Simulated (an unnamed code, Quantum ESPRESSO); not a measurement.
# NaH (Fm-3m): third-order response, part 3 of 3

Wanted: vibrational spectra of NaH (Fm-3m) from linear and non-linear response.

Quantum ESPRESSO 8.0 development, patched; DFT LDA, scalar-relativistic, plane waves, PseudoDojo norm-conserving pseudopotentials.

So far. Step 5 (Linear response at Γ): The acoustic modes at Γ come out as far as 5.7 cm⁻¹ from zero, where they should vanish, a small numerical error; the Born charges miss their sum rule by 7.0e-5 e, which is good. Step 6 (Modes with the sum rule): The rule moves no optical mode by more than 0.1 cm⁻¹. The relaxed cell has a = 4.691 Å (conventional setting).

## Step 8: Sum rules set otherwise (asr no)

Without the rule the raw error of the acoustic modes shows.

dynmat.in

```
 &input
    fildyn='g.dyn',
    asr='no',
    fileig='dynmat.eig',
    lperm=.true.,
 /
```

On the command line:

```bash
$ dynmat.x -in dynmat.in > dynmat.out
```

Output:

```text
[banner, memory and clock lines left out]
Program DYNMAT v.8.0dev

     Reading Dynamical Matrix from file g.dyn
     ...Force constants read
     ...epsilon and Z* read
     ...Raman cross sections read
     A direction for q was not specified:TO-LO splitting will be absent

     Polarizability (A^3 units)
     multiply by 0.560000 for Clausius-Mossotti correction (not under assume_isolated = 'mt')
         4.839911    0.000000    0.000000
         0.000000    4.839911   -0.000000
         0.000000   -0.000000    4.839911

     IR activities are in (D/A)^2/amu units

# mode   [cm-1]    [THz]      IR
    1      5.65    0.1695    0.0000
    2      5.65    0.1695    0.0000
    3      5.65    0.1695    0.0000
    4    560.79   16.8120   21.4459
    5    560.79   16.8120   21.4459
    6    560.79   16.8120   21.4459

Electronic dielectric permittivity tensor (relative, adimensional)
         3.357139    0.000000    0.000000
         0.000000    3.357139   -0.000000
         0.000000   -0.000000    3.357139

 ... with zone-center polar mode contributions
         8.994015    0.000000    0.000000
         0.000000    8.994015    0.000000
         0.000000    0.000000    8.994015
```

Zone-centre frequencies as printed; negative means imaginary. Modes:

| mode | frequency (cm⁻¹) |
| --- | --- |
| 1 | 5.65 |
| 2 | 5.65 |
| 3 | 5.65 |
| 4 | 560.8 |
| 5 | 560.8 |
| 6 | 560.8 |

Against the first rule no mode moves by more than 5.7 cm⁻¹.

## Step 9: The LO-TO splitting (1 0 0)

A longitudinal polar mode sets up a macroscopic field that stiffens it; the term hangs on the direction from which q goes to zero.

dynmat.in

```
 &input
    fildyn='g.dyn',
    asr='simple',
    fileig='dynmat.eig',
    q(1)=1.0,
    q(2)=0.0,
    q(3)=0.0,
 /
```

On the command line:

```bash
$ dynmat.x -in dynmat.in > dynmat.out
```

Output:

```text
[banner, memory and clock lines left out]
Program DYNMAT v.8.0dev

     Reading Dynamical Matrix from file g.dyn
     ...Force constants read
     ...epsilon and Z* read
     ...Raman cross sections read

     Polarizability (A^3 units)
     multiply by 0.560000 for Clausius-Mossotti correction (not under assume_isolated = 'mt')
         4.839911    0.000000    0.000000
         0.000000    4.839911   -0.000000
         0.000000   -0.000000    4.839911

     IR activities are in (D/A)^2/amu units

# mode   [cm-1]    [THz]      IR
    1     -0.00   -0.0000    0.0000
    2     -0.00   -0.0000    0.0000
    3     -0.00   -0.0000    0.0000
    4    560.79   16.8121   21.4445
    5    560.79   16.8121   21.4445
    6    917.87   27.5171   21.4445
```

Read from the output:

| Property | Result |
| --- | --- |
| highest mode moved by the LO-TO term | 917.9 cm⁻¹ |

Zone-centre frequencies as printed; negative means imaginary. Modes:

| mode | frequency (cm⁻¹) |
| --- | --- |
| 1 | 0 |
| 2 | 0 |
| 3 | 0 |
| 4 | 560.8 |
| 5 | 560.8 |
| 6 | 917.9 |

The field moves one mode, from 561 to 918 cm⁻¹; the others stay.

## Step 10: A second program

A second program on the same cell, potentials, cutoff and meshes tests the implementation of the phonon response, not its convergence. Its field response is summed in its own way. Its k mesh is centred on Γ.

This step: DFT LDA, scalar-relativistic, plane waves, PseudoDojo norm-conserving pseudopotentials (unnamed code).

input.yaml

```yaml
crystal:
  lattice:
    - [-2.345366206, 0.0, 2.345366206]
    - [0.0, 2.345366206, 2.345366206]
    - [-2.345366206, 2.345366206, 0.0]
  atoms:
    - { symbol: Na, position: [0.0, 0.0, 0.0] }
    - { symbol: H, position: [0.5, 0.5, 0.5] }
kpoints:
  mp_grid: { grid: [8, 8, 8] }
hamiltonian:
  xc: lda
  pseudopotentials: { kind: nc, accuracy: standard }
scf:
  occupations: { method: fixed }
output:
  eigenvalues: true
basis:
  ecutwfc: 1197.301
phonons:
  method: dfpt
  dielectric: true
  rigid_motions: translations
  raman: true
```

On the command line:

```bash
$ dft run input.yaml --threads 2 --pin off --max-ram 4096MiB --backend cpu --events-out ev --progress --plain --runs-dir out
```

Output:

```text
Engine: dft, x86_64-unknown-linux-gnu
Pseudopotentials: kind: nc
Pseudopotential: Na, nc, valence charge 9, recommended cutoff 1197.300995 eV (normal), Na.nc.paw (PseudoDojo's, or run here from an input of PseudoDojo's; its table is named by hamiltonian.pseudopotentials.accuracy)
Pseudopotential: H, nc, valence charge 1, recommended cutoff 1006.821291 eV (normal), H.nc.paw (PseudoDojo's, or run here from an input of PseudoDojo's; its table is named by hamiltonian.pseudopotentials.accuracy)
Functional definition: SPW92
  exchange = slater_x
  correlation = pw_c
Crystal: 2 atoms, lattice volume = 25.803 Å³
Basis set: ecut = 1197.301 eV, 2421 PW (Γ), exchange–correlation on 80×80×80 points (8 copies of the dense FFT grid, shifted against one another)
Bands: 9, of which v1, the nominal top of the filled ones, is band 5 counted from 1 (4 counted from 0)
Symmetry: 48 space group operations
k-points: 59 of 512 (irreducible under 8 space group operations, time reversal used)
Non-local potential: Na, projectors of the file, l = 0: 2, l = 1: 2
Non-local potential: H, projectors of the file, l = 0: 2, l = 1: 1
Initial density: superposition of atomic densities (chi_scale 0.1, normalization cell, long waves kept (reshape's long-wave potential 0.00 eV rms))
Initial wavefunctions: pseudopotential atomic-orbital guess
Functional: x = slater, c = lda
SCF iter   1: F=—  HF=-1257.608678 eV  |F-HF|=—  |Δ(HF+E_count)|=         —  Δρ=5.35e-2  dr2=8.28e-1  ethr=3.10e-3  ⟨swp⟩=4.8  Hψ=3072  notcnv=0  defer=105
preconditioner: auto → none  [insulator: Δε(μ)=4.568 eV  Ē_g=26.509 eV  n_scr=8 (ndim 8)  ℏωp=20.7 eV  f_vac=0.000  ε∞_Penn≈1.6]
SCF iter   2: F=—  HF=-1257.320133 eV  |F-HF|=—  |Δ(HF+E_count)|=   2.89e-1  Δρ=1.24e-2  dr2=5.12e-2  ethr=3.10e-3  ⟨swp⟩=2.1  Hψ=1130  notcnv=0  defer=112
SCF iter   3: F=—  HF=-1257.305098 eV  |F-HF|=—  |Δ(HF+E_count)|=   1.50e-2  Δρ=2.35e-3  dr2=6.65e-4  ethr=5.12e-4  ⟨swp⟩=2.5  Hψ=727  notcnv=0  defer=116
SCF iter   4: F=—  HF=-1257.305395 eV  |F-HF|=—  |Δ(HF+E_count)|=   2.97e-4  Δρ=4.85e-4  dr2=2.44e-5  ethr=6.65e-6  ⟨swp⟩=2.1  Hψ=670  notcnv=0  defer=116
SCF iter   5: F=—  HF=-1257.305405 eV  |F-HF|=—  |Δ(HF+E_count)|=   1.07e-5  Δρ=3.07e-5  dr2=6.17e-8  ethr=2.44e-7  ⟨swp⟩=1.8  Hψ=578  notcnv=0  defer=98
SCF iter   6: F=—  HF=-1257.305410 eV  |F-HF|=—  |Δ(HF+E_count)|=   4.79e-6  Δρ=5.67e-6  dr2=2.06e-9  ethr=6.17e-10  ⟨swp⟩=2.7  Hψ=822  notcnv=0  defer=20
SCF iter   7: F=—  HF=-1257.305410 eV  |F-HF|=—  |Δ(HF+E_count)|=  5.61e-10  Δρ=1.52e-6  dr2=1.57e-10  ethr=1.00e-12  ⟨swp⟩=7.8  Hψ=3057  notcnv=0
SCF iter   8: F=-1257.305410 eV  HF=-1257.305410 eV  |F-HF|=4.09e-12  |Δ(HF+E_count)|=  6.80e-11  Δρ=3.00e-7  dr2=5.92e-12  ethr=1.00e-12  ⟨swp⟩=5.0  Hψ=1917  notcnv=0
SCF 1 converged in 8 iterations: F = -1257.305410 eV  dr2 = 5.92e-12
DFPT response loops at Γ: preconditioner auto → none (the input reference at scf.mixing.eps_inf says where Resta's filter doesn't serve); β = 0.50; Broyden in place of MSR1
── the response to a field inside a basis, on 12×12×12 k-points: an SCF that follows is theirs, and a resumed run solves both again ──
Bands: 6, of which v1, the nominal top of the filled ones, is band 5 counted from 1 (4 counted from 0)
k-points: 182
Initial density: handed on by an earlier stage of this run
Initial wavefunctions: pseudopotential atomic-orbital guess (no wavefunctions were taken with the density)
Eigensolver: Dense (182 Hₖ)
SCF iter   1: F=—  HF=-1257.304889 eV  |F-HF|=—  |Δ(HF+E_count)|=         —  Δρ=5.44e-5  dr2=6.07e-8  ethr=1.00e-1
preconditioner: auto → none  [insulator: Δε(μ)=3.614 eV  Ē_g=7.005 eV  n_scr=8 (ndim 8)  ℏωp=10.3 eV  f_vac=0.000  ε∞_Penn≈3.2]
SCF iter   2: F=—  HF=-1257.304889 eV  |F-HF|=—  |Δ(HF+E_count)|=   1.05e-7  Δρ=2.72e-5  dr2=1.43e-8  ethr=6.07e-10
SCF iter   3: F=—  HF=-1257.304889 eV  |F-HF|=—  |Δ(HF+E_count)|=   3.60e-8  Δρ=1.38e-6  dr2=1.12e-10  ethr=1.43e-10
SCF iter   4: F=-1257.304889 eV  HF=-1257.304889 eV  |F-HF|=9.09e-13  |Δ(HF+E_count)|=  4.55e-13  Δρ=6.64e-8  dr2=3.37e-13  ethr=1.12e-12
SCF 1 converged in 4 iterations: F = -1257.304889 eV  dr2 = 3.37e-13
DFPT response loops at Γ: mixed as the last ones told, above
DFPT response loops at Γ: mixed as the last ones told, above
SCF converged after 8 iterations
Free energy (F): -1257.305410 eV
Harris-Foulkes:  -1257.305410 eV  (|F-HF|=4.09e-12)
Internal energy: -1257.305410 eV  (E = F + TS)
E sigma→0 (E₀):  -1257.305410 eV
Fermi energy:    1.109740 eV
--- Per-component energies (eV) ---
  E_band       = -223.440744
  E_kinetic    = 770.174709
  E_local      = -1309.046809  (includes V_loc(G=0)·N_el)
  E_nonlocal   = -406.822709
  E_hartree    = 486.702237
  E_xc         = -191.145006
  E_vxc        = -251.150335  (∫ρ·V_xc dr)
  E_ewald      = -607.167832
  E_smearing   = -0.000000  (= −TS)
  E_closure    = -0.000000  (closes the sum)
  Σ components = -1257.305410   (vs F -1257.305410, Δ=0.00e0)
--- Band table (eV; the first three rows and the last of 59) ---
  k-point 0: bands = ["-48.5061", "-20.9697", "-20.9697", "-20.9697", "-2.9355", "12.3050", "17.0235", "17.0235", "17.0235"]
  k-point 1: bands = ["-48.5045", "-20.9893", "-20.9719", "-20.9719", "-2.6425", "11.2347", "14.4045", "16.2603", "16.2603"]
  k-point 2: bands = ["-48.5006", "-21.0362", "-20.9774", "-20.9774", "-1.8071", "8.5350", "13.0276", "15.4455", "15.4455"]
  k-point 58: bands = ["-48.4915", "-21.0864", "-21.0136", "-21.0136", "0.8976", "5.5738", "11.1343", "11.9898", "11.9898"]
--- Phonons (Γ-DFPT): 2 representative perturbations + reference, on 59 of 512 k-points (Σ response iterations 6) ---
  k mesh reduced under 8 symmetry operations, with k and −k counted as one. Each operation leaves every solved perturbation unchanged. A smaller set is not considered because the run solves the response to a homogeneous field
  ASR residual: 4.970e-4 → 0.000e0 eV/Å²; symmetrization residual: 2.419e-6 eV/Å²
  ASR residual per site (eV/Å²): 4.97e-4 4.88e-5
  Γ frequencies (cm⁻¹): 0.00 0.00 0.00 560.79 560.79 560.79
  ε∞ (high-frequency dielectric tensor):
        3.356595    -0.000000    -0.000000
       -0.000000     3.356595    -0.000000
       -0.000000    -0.000000     3.356595
  ε⁰ (static dielectric tensor: ions relaxed, cell fixed):
        8.992664    -0.000000     0.000000
       -0.000000     8.992664     0.000000
        0.000000     0.000000     8.992664
  ε⁰ − ε∞ (ionic part):
        5.636068    -0.000000     0.000000
       -0.000000     5.636068     0.000000
        0.000000     0.000000     5.636068
  softest optical mode at Γ: 560.79 cm⁻¹; the repairs (sum rule, projections) moved no ω² at Γ by more than (4.13 cm⁻¹)²
  Born effective charges Z* (e; rows j = field, columns β = displacement):
    site 0:
         0.94738   -0.00000    0.00000
        -0.00000    0.94738   -0.00000
         0.00000   -0.00000    0.94738
    site 1:
        -0.94738    0.00000   -0.00000
         0.00000   -0.94738    0.00000
        -0.00000    0.00000   -0.94738
  Z* charge neutrality: 5.008e-5 e pre-enforcement
  solved inside a basis spanned on kpoints, on 12×12×12 k-points transformed towards the longest dipole: ε∞ is read to err by 7.2e-3, Z* by 9.5e-3 e (field_mesh: kpoints solves on kpoints); Z* is corrected for what the basis lacks
  Raman tensors (in the event stream and the table raman_tensors.tsv): an entry may err by 2.2e-4 Å², one of the second-order susceptibility by 2.4e-20 pm/V (basis, points and sum rule); their sum over the sites missed zero by 5.046e-22 Å² ahead of its enforcement
  optical modes at Γ without the LO–TO term, one row a degenerate level:
      ω (cm⁻¹)  modes    IR ((D/Å)²/amu)  static Raman (Å⁴/amu)  depolarisation
        560.79      3            64.3291                 0.0000               —
  optical modes at Γ + LO–TO along q̂ = [1.0000, 0.0000, 0.0000]:
      ω (cm⁻¹)  modes    IR ((D/Å)²/amu)  static Raman (Å⁴/amu)  depolarisation
        560.79      2            42.8860                 0.0000               —
        917.91      1            21.4430                 0.0000               —
  optical modes at Γ + LO–TO along q̂ = [0.0000, 1.0000, 0.0000]:
      ω (cm⁻¹)  modes    IR ((D/Å)²/amu)  static Raman (Å⁴/amu)  depolarisation
        560.79      2            42.8860                 0.0000               —
        917.91      1            21.4430                 0.0000               —
  optical modes at Γ + LO–TO along q̂ = [0.0000, 0.0000, 1.0000]:
      ω (cm⁻¹)  modes    IR ((D/Å)²/amu)  static Raman (Å⁴/amu)  depolarisation
        560.79      2            42.8860                 0.0000               —
        917.91      1            21.4430                 0.0000               —
```

Run time: 74 s. Hardware: 2 threads; peak memory 0.82 GiB; 2.4 min of CPU time.

Read from the output:

| Item | Value |
| --- | --- |
| sum-rule residual before enforcement | 4.97e-4 eV/Å² |
| miss of the charge sum rule | 5.01e-5 e |
| estimated error of the dielectric tensor | 0.007192 |
| estimated error of the Born charges | 0.009476 e |
| mean static dielectric constant | 8.993 |

Transverse modes. Infrared lines, with heights relative to the strongest:

| position (cm⁻¹) | label | IR intensity ((D/Å)²/amu), degenerate modes summed, relative |
| --- | --- | --- |
| 561 | T1u | 100 |

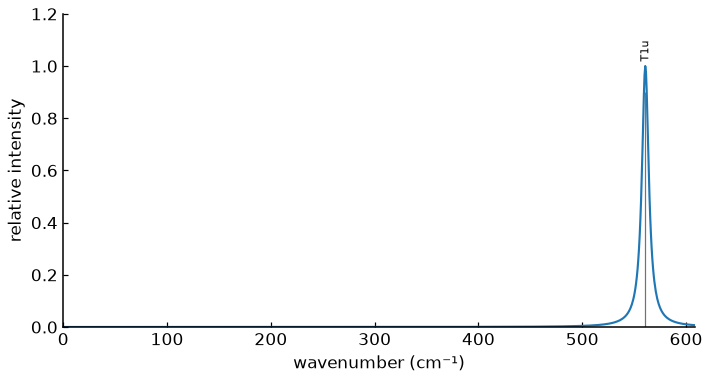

The infrared spectrum, broadened with Lorentzians of width 8 cm⁻¹; bars mark the lines.

## Step 11: Side by side: QE PseudoDojo and the unnamed code, PseudoDojo

Numbers from this step:

```yaml
root_mean_square_difference: 0 cm⁻¹
largest_difference: 0 cm⁻¹
```

Frequencies side by side, by row:

| q (reciprocal lattice) | mode | QE PseudoDojo (cm⁻¹) | unnamed code, PseudoDojo (cm⁻¹) |
| --- | --- | --- | --- |
| 0 0 0 | 1 | 0 | 0 |
| 0 0 0 | 2 | 0 | 0 |
| 0 0 0 | 3 | 0 | 0 |
| 0 0 0 | 4 | 560.8 | 560.8 |
| 0 0 0 | 5 | 560.8 | 560.8 |
| 0 0 0 | 6 | 560.8 | 560.8 |

The two runs side by side. Further quantities:

| quantity | QE PseudoDojo | unnamed code, PseudoDojo |
| --- | --- | --- |
| mean ε∞ | 3.357 | 3.357 |
| largest Born charge in size (e; the first before, the second after the charge sum rule) | 0.947 | 0.947 |
| summed IR intensity ((D/Å)²/amu) | 64.33 | 64.33 |

At the zone centre the largest difference (acoustic modes at Γ apart) is 0.002 % of the highest mode.

## Step 12: Results

```yaml
space_group_after_relaxation: Fm-3m
volume_per_atom: 12.9 Å³
gap_on_the_k_mesh: 3.55 eV
highest_optical_zone_centre_mode_no_lo_to_term: 560.8 cm⁻¹
highest_mode_moved_by_the_lo_to_term: 917.9 cm⁻¹
mean_high_frequency_dielectric_constant: 3.36
largest_born_charge_in_size_third_of_the_trace: 0.947 e
mean_static_dielectric_constant: 8.99
imaginary_optical_modes_at_the_zone_centre_no_q_mesh_in_this_session: none
largest_difference_from_dft_pseudodojo: 0 cm⁻¹
```

**Reading.** No mode is Raman active in this structure; the strongest infrared line lies at 561 cm⁻¹. At the LDA level the optical modes of NaH (Fm-3m) at the zone centre (no LO-TO term) lie at 561 cm⁻¹. Along the directions run, the highest mode that the macroscopic field moves lies at 918 cm⁻¹. Lattice motion raises the mean dielectric constant from 3.357 to 8.994. The Lyddane-Sachs-Teller relation holds: (ωLO/ωTO)² is 2.68 and ε₀/ε∞ is 2.68. QE PseudoDojo and the unnamed code, PseudoDojo agree to 0.01 cm⁻¹ (0.002 % of the highest mode compared) on all solved modes but the acoustic ones at Γ, without the LO-TO term. These are harmonic frequencies at zero temperature: anharmonic shifts and linewidths and thermal expansion are left out. The build is a development version in which the Raman tensors of release 7.5 are mended; dynmat.x leaves out the electro-optic term of LO lines.

[Host names and launcher messages were left out of these logs when they were recorded.]

[Logs are printed without paths, hosts, clocks, repeated set-up lines and the standing remarks that a program may print on its own settings, such as how far it seeks lower states.]

[Hosts, paths, dates, database ids (printed as entryN), source tags and the programs' standing remarks are cut or masked in the printed files.]
